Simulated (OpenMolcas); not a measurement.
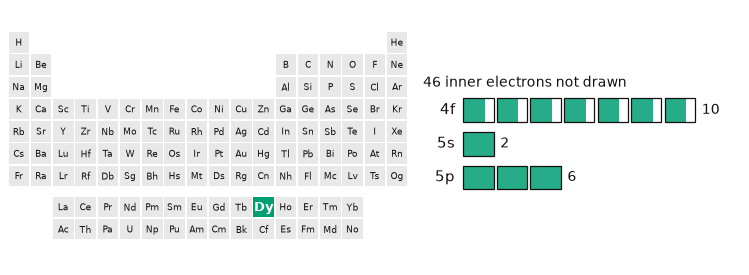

Left, the place of dysprosium in the periodic table; right, the outer shells of the leading configuration of the lowest level: a box for each of the 2l + 1 orbitals, shaded by the share of the shell that is filled, with the electron count at the right.

**Multiconfigurational calculation: Dy²⁺ (part 1 of 2)**

- system: Dy²⁺, among 6 point charges of −1 e at 2.32 Å, tetragonal octahedron (D4h), axial distortion 1.16, whose field is part of the energies.
- method: state-averaged CASSCF, active space 10 electrons in the shell 4f, basis ANO-RCC-VDZP, DKH2 scalar Hamiltonian, spin-orbit coupling by RASSI with atomic mean-field integrals (OpenMolcas)

## Input file
```
&GATEWAY
Coord
1

Dy 0.0 0.0 0.0
Basis=ANO-RCC-VDZP
Group=XYZ
NoMove
AngMom=0.0 0.0 0.0
AMFI
XField
3 Angstrom 0
2.320000 0.000000 0.000000 -1.000000
0.000000 2.320000 0.000000 -1.000000
0.000000 0.000000 2.691200 -1.000000
&SEWARD
&RASSCF
FileOrb=start.orb
Symmetry=1
Spin=5
nActEl=10 0 0
Inactive=15 12
Ras2=0 7
CIRoot=35 35 1
SDav=35
CIMx=300
Iter=120 100
PrWF=0.3
OrbListing=Nothing
MaxOrb=0
>>> COPY $Project.JobIph JOB001
&RASSCF
FileOrb=start.orb
Symmetry=1
Spin=3
nActEl=10 0 0
Inactive=15 12
Ras2=0 7
CIRoot=162 162 1
SDav=210
CIMx=300
Iter=120 100
PrWF=0.3
OrbListing=Nothing
MaxOrb=0
CIOnly
>>> COPY $Project.JobIph JOB002
&RASSCF
FileOrb=start.orb
Symmetry=1
Spin=1
nActEl=10 0 0
Inactive=15 12
Ras2=0 7
CIRoot=162 162 1
SDav=196
CIMx=300
Iter=120 100
PrWF=0.3
OrbListing=Nothing
MaxOrb=0
CIOnly
>>> COPY $Project.JobIph JOB003
&RASSI
NrOfJobIphs=3 33 106 31
1 2 3 4 5 6 7 8 9 10 11 12 13 14 15 16 17 18 19 20 21 22 23 24 25 26 27
28 29 30 31 32 33
1 2 3 4 5 6 7 8 9 10 11 12 13 14 15 16 17 18 19 20 21 22 23 24 25 26 27
28 29 30 31 32 33 34 35 36 37 38 39 40 41 42 43 44 45 46 47 48 49 50 51
52 53 54 55 56 57 58 59 60 61 62 63 64 65 66 67 68 69 70 71 72 73 74 75
76 77 78 79 80 81 82 83 84 85 86 87 88 89 90 91 92 93 94 95 96 97 98 99
100 101 102 103 104 105 106
1 2 3 4 5 6 7 8 9 10 11 12 13 14 15 16 17 18 19 20 21 22 23 24 25 26 27
28 29 30 31
IphNames
JOB001
JOB002
JOB003
EJob
SpinOrbit
DIPRint=1.0
SOCoupling=1000.0
Subsets=2
Property=9
'ANGMOM' 1 'ANGMOM' 2 'ANGMOM' 3 'MLTPL  1' 1 'MLTPL  1' 2 'MLTPL  1' 3
'AMFI' 1 'AMFI' 2 'AMFI' 3
SOProperty=3
'ANGMOM' 1 'ANGMOM' 2 'ANGMOM' 3
```

The file start.orb holds starting orbitals from an earlier step. A driver script formed the levels outside the program, from RASSI's spin-orbit matrix and the active-space energies, averaged over the components of each term or state.

Hardware: 1 thread of Intel Xeon (Granite Rapids), 64 GiB of memory available, shared host.

Run as:
```bash
OMP_NUM_THREADS=1 MOLCAS_MEM=2252 MOLCAS_PROJECT=a pymolcas a.inp > a.log  # once for each step of the input, in one work folder
```

## Log (extracts)
```
--- SEWARD ---
Basis set label: DY.ANO-RCC...7S6P4D2F1G.

      Electronic valence basis set:
      ------------------
      Associated Effective Charge  66.000000 au
      Associated Actual Charge     66.000000 au
      Nuclear Model: Point charge

      Shell  nPrim  nBasis  Cartesian Spherical Contaminant
         s      25       7        X
         p      22       6        X
         d      15       4                 X
         f      11       2                 X
         g       4       1                 X
                  Relativistic Douglas-Kroll-Hess integrals:
                    - DKH order of Hamiltonian: 2
                    - DKH order of Properties : 0
                  Atomic mean-field integrals
--- RASSCF ---
Wave function specifications:
      -----------------------------

      Number of closed shell electrons          54
      Number of electrons in active shells      10
      Max number of holes in RAS1 space          0
      Max nr of electrons in RAS3 space          0
      Number of inactive orbitals               27
      Number of active orbitals                  7
      Number of secondary orbitals              34
      Spin quantum number                      2.0
      State symmetry                             1
Orbital specifications:
      -----------------------

      Symmetry species                           1   2
                                                ag  au
      Frozen orbitals                            0   0
      Inactive orbitals                         15  12
      Active orbitals                            0   7
      RAS1 orbitals                              0   0
      RAS2 orbitals                              0   7
      RAS3 orbitals                              0   0
      Secondary orbitals                        21  13
      Deleted orbitals                           0   0
      Number of basis functions                 36  32
      Number of CSFs                            35
      Number of root(s) required                35
      Iter CI   SX   CI       RASSCF       Energy    max ROT     max BLB   max BLB  Level Ln srch  Step   QN
          iter iter root      energy       change     param      element    value   shift minimum  type update
 Nr of preliminary CI iterations:   1
      Total energies have been shifted. Add               -12000.00 au
        1   1   11    0  -148.29399015    0.00E+00   3.09E-02   14  27 2 -1.14E-01*  0.05   0.00    SX    NO
        2   1   10    0  -148.29025127    3.74E-03* -3.51E-02   13  26 2  1.34E-01*  0.00   0.00    SX    NO
        3   1   11    0  -148.27923386    1.10E-02*  4.36E-02   14  27 2 -1.65E-01*  0.11   0.00    SX    NO
        4   1   10    0  -148.26470347    1.45E-02*  5.23E-02   14  27 2  2.04E-01*  0.00   0.00    SX    NO
        5   1   11    0  -148.24490915    1.98E-02* -3.41E-02   14  27 2 -2.37E-01*  0.17   0.45    SX   YES
        6   1   10    0  -148.30763989   -6.27E-02* -6.09E-03   16  29 2  4.71E-02*  0.00   0.84    QN   YES
        7   1    9    0  -148.31009953   -2.46E-03*  5.80E-04   14  27 2 -4.35E-03*  0.00   0.92    QN   YES
        8   1    8    0  -148.31012337   -2.38E-05*  1.24E-04   10  18 1  1.39E-04*  0.00   0.99    QN   YES
        9   1    6    0  -148.31012343   -6.18E-08* -2.47E-05   14  27 1 -1.52E-05   0.00   0.90    QN   YES
       10   1    4    0  -148.31012344   -2.50E-09   6.07E-07    9  25 2 -2.99E-06   0.00   1.01    QN   YES
      Convergence after 10 iterations
       11   1    4    0  -148.31012344   -2.73E-11   6.07E-07   14  27 1  2.80E-07   0.00   1.01    QN   YES
      Natural orbitals and occupation numbers for root  1
      sym 2:   1.175685   1.283222   1.283222   1.772625   1.175684   1.581552   1.728009
      Natural orbitals and occupation numbers for root  2
      sym 2:   1.607599   1.000772   1.484637   1.515363   1.482834   1.392055   1.516740
      Natural orbitals and occupation numbers for root  3
      sym 2:   1.516740   1.000772   1.515363   1.607599   1.482834   1.484637   1.392055
::    RASSCF root number  1 Total energy: -12148.38581323
::    RASSCF root number  2 Total energy: -12148.38576528
::    RASSCF root number  3 Total energy: -12148.38576528
::    RASSCF root number  4 Total energy: -12148.38570822
::    RASSCF root number  5 Total energy: -12148.38491357
::    RASSCF root number  6 Total energy: -12148.38475576
::    RASSCF root number  7 Total energy: -12148.38475576
::    RASSCF root number  8 Total energy: -12148.38451258
::    RASSCF root number  9 Total energy: -12148.38444892
::    RASSCF root number 10 Total energy: -12148.38433032
::    RASSCF root number 11 Total energy: -12148.38432851
::    RASSCF root number 12 Total energy: -12148.38430594
::    RASSCF root number 13 Total energy: -12148.38430594
::    RASSCF root number 14 Total energy: -12148.31154566
::    RASSCF root number 15 Total energy: -12148.31154566
::    RASSCF root number 16 Total energy: -12148.31021852
::    RASSCF root number 17 Total energy: -12148.31018820
::    RASSCF root number 18 Total energy: -12148.30962122
::    RASSCF root number 19 Total energy: -12148.30950008
::    RASSCF root number 20 Total energy: -12148.30950008
::    RASSCF root number 21 Total energy: -12148.30942961
::    RASSCF root number 22 Total energy: -12148.26829279
::    RASSCF root number 23 Total energy: -12148.26829279
::    RASSCF root number 24 Total energy: -12148.26814779
::    RASSCF root number 25 Total energy: -12148.26758371
::    RASSCF root number 26 Total energy: -12148.26705714
::    RASSCF root number 27 Total energy: -12148.26705097
::    RASSCF root number 28 Total energy: -12148.26676694
::    RASSCF root number 29 Total energy: -12148.26676694
::    RASSCF root number 30 Total energy: -12148.26622669
--- RASSCF ---
Wave function specifications:
      -----------------------------

      Number of closed shell electrons          54
      Number of electrons in active shells      10
      Max number of holes in RAS1 space          0
      Max nr of electrons in RAS3 space          0
      Number of inactive orbitals               27
      Number of active orbitals                  7
      Number of secondary orbitals              34
      Spin quantum number                      1.0
      State symmetry                             1
Orbital specifications:
      -----------------------

      Symmetry species                           1   2
                                                ag  au
      Frozen orbitals                            0   0
      Inactive orbitals                         15  12
      Active orbitals                            0   7
      RAS1 orbitals                              0   0
      RAS2 orbitals                              0   7
      RAS3 orbitals                              0   0
      Secondary orbitals                        21  13
      Deleted orbitals                           0   0
      Number of basis functions                 36  32
      Number of CSFs                           210
      Number of root(s) required               162
      Iter CI   SX   CI       RASSCF       Energy    max ROT     max BLB   max BLB  Level Ln srch  Step   QN
          iter iter root      energy       change     param      element    value   shift minimum  type update
 Nr of preliminary CI iterations:   1
        1   1    0    0-12148.20896614    0.00E+00   0.00E+00   17  30 2 -8.18E-03*  0.00   0.00    SX    NO
      Natural orbitals and occupation numbers for root  1
      sym 2:   1.392188   1.392279   1.471547   1.422370   1.471562   1.420358   1.429698
      Natural orbitals and occupation numbers for root  2
      sym 2:   1.392279   1.392188   1.471562   1.422370   1.471547   1.420358   1.429698
      Natural orbitals and occupation numbers for root  3
      sym 2:   1.409635   1.398779   1.409635   1.483925   1.398779   1.434393   1.464856
::    RASSCF root number  1 Total energy: -12148.29646068
::    RASSCF root number  2 Total energy: -12148.29646068
::    RASSCF root number  3 Total energy: -12148.29629888
::    RASSCF root number  4 Total energy: -12148.29629250
::    RASSCF root number  5 Total energy: -12148.29626760
::    RASSCF root number  6 Total energy: -12148.29626710
::    RASSCF root number  7 Total energy: -12148.29626710
::    RASSCF root number  8 Total energy: -12148.29625013
::    RASSCF root number  9 Total energy: -12148.29619693
::    RASSCF root number 10 Total energy: -12148.29619693
::    RASSCF root number 11 Total energy: -12148.29616948
::    RASSCF root number 12 Total energy: -12148.29612691
::    RASSCF root number 13 Total energy: -12148.29612569
::    RASSCF root number 14 Total energy: -12148.29612569
::    RASSCF root number 15 Total energy: -12148.29612530
::    RASSCF root number 16 Total energy: -12148.27237245
::    RASSCF root number 17 Total energy: -12148.27229523
::    RASSCF root number 18 Total energy: -12148.27229523
::    RASSCF root number 19 Total energy: -12148.27216004
::    RASSCF root number 20 Total energy: -12148.27169965
::    RASSCF root number 21 Total energy: -12148.27137227
::    RASSCF root number 22 Total energy: -12148.27137227
::    RASSCF root number 23 Total energy: -12148.27095972
::    RASSCF root number 24 Total energy: -12148.27087604
::    RASSCF root number 25 Total energy: -12148.27080905
::    RASSCF root number 26 Total energy: -12148.27080905
::    RASSCF root number 27 Total energy: -12148.26238832
::    RASSCF root number 28 Total energy: -12148.26232853
::    RASSCF root number 29 Total energy: -12148.26232853
::    RASSCF root number 30 Total energy: -12148.26218797
--- RASSCF ---
Wave function specifications:
      -----------------------------

      Number of closed shell electrons          54
      Number of electrons in active shells      10
      Max number of holes in RAS1 space          0
      Max nr of electrons in RAS3 space          0
      Number of inactive orbitals               27
      Number of active orbitals                  7
      Number of secondary orbitals              34
      Spin quantum number                      0.0
      State symmetry                             1
Orbital specifications:
      -----------------------

      Symmetry species                           1   2
                                                ag  au
      Frozen orbitals                            0   0
      Inactive orbitals                         15  12
      Active orbitals                            0   7
      RAS1 orbitals                              0   0
      RAS2 orbitals                              0   7
      RAS3 orbitals                              0   0
      Secondary orbitals                        21  13
      Deleted orbitals                           0   0
      Number of basis functions                 36  32
      Number of CSFs                           196
      Number of root(s) required               162
      Iter CI   SX   CI       RASSCF       Energy    max ROT     max BLB   max BLB  Level Ln srch  Step   QN
          iter iter root      energy       change     param      element    value   shift minimum  type update
 Nr of preliminary CI iterations:   1
        1   1    0    0-12148.13387075    0.00E+00   0.00E+00   17  30 2 -1.39E-02*  0.00   0.00    SX    NO
      Natural orbitals and occupation numbers for root  1
      sym 2:   1.356881   1.212695   1.860832   1.356881   1.212695   1.515084   1.484934
      Natural orbitals and occupation numbers for root  2
      sym 2:   1.356804   1.212784   1.860842   1.356804   1.212784   1.514583   1.485400
      Natural orbitals and occupation numbers for root  3
      sym 2:   1.110335   1.313865   1.313543   1.811551   1.811837   1.332417   1.306452
::    RASSCF root number  1 Total energy: -12148.24315221
::    RASSCF root number  2 Total energy: -12148.24315212
::    RASSCF root number  3 Total energy: -12148.24277971
::    RASSCF root number  4 Total energy: -12148.24277971
::    RASSCF root number  5 Total energy: -12148.24244961
::    RASSCF root number  6 Total energy: -12148.24244933
::    RASSCF root number  7 Total energy: -12148.24212965
::    RASSCF root number  8 Total energy: -12148.24212965
::    RASSCF root number  9 Total energy: -12148.24186017
::    RASSCF root number 10 Total energy: -12148.24180354
::    RASSCF root number 11 Total energy: -12148.24160304
::    RASSCF root number 12 Total energy: -12148.24160304
::    RASSCF root number 13 Total energy: -12148.24150978
::    RASSCF root number 14 Total energy: -12148.24114781
::    RASSCF root number 15 Total energy: -12148.24112765
::    RASSCF root number 16 Total energy: -12148.24112765
::    RASSCF root number 17 Total energy: -12148.24111135
::    RASSCF root number 18 Total energy: -12148.22615833
::    RASSCF root number 19 Total energy: -12148.22615833
::    RASSCF root number 20 Total energy: -12148.22611121
::    RASSCF root number 21 Total energy: -12148.22549257
::    RASSCF root number 22 Total energy: -12148.22507466
::    RASSCF root number 23 Total energy: -12148.21483518
::    RASSCF root number 24 Total energy: -12148.21448025
::    RASSCF root number 25 Total energy: -12148.21448025
::    RASSCF root number 26 Total energy: -12148.21391335
::    RASSCF root number 27 Total energy: -12148.21284811
::    RASSCF root number 28 Total energy: -12148.21244990
::    RASSCF root number 29 Total energy: -12148.21230932
::    RASSCF root number 30 Total energy: -12148.21229899
```

(Continued in part 2.) Outcome of the run: converged.

Timing: the OpenMolcas run behind this took 49 s on one thread of Intel Xeon 6975P-C (Granite Rapids). The machine was shared with other jobs, which can slow a run.
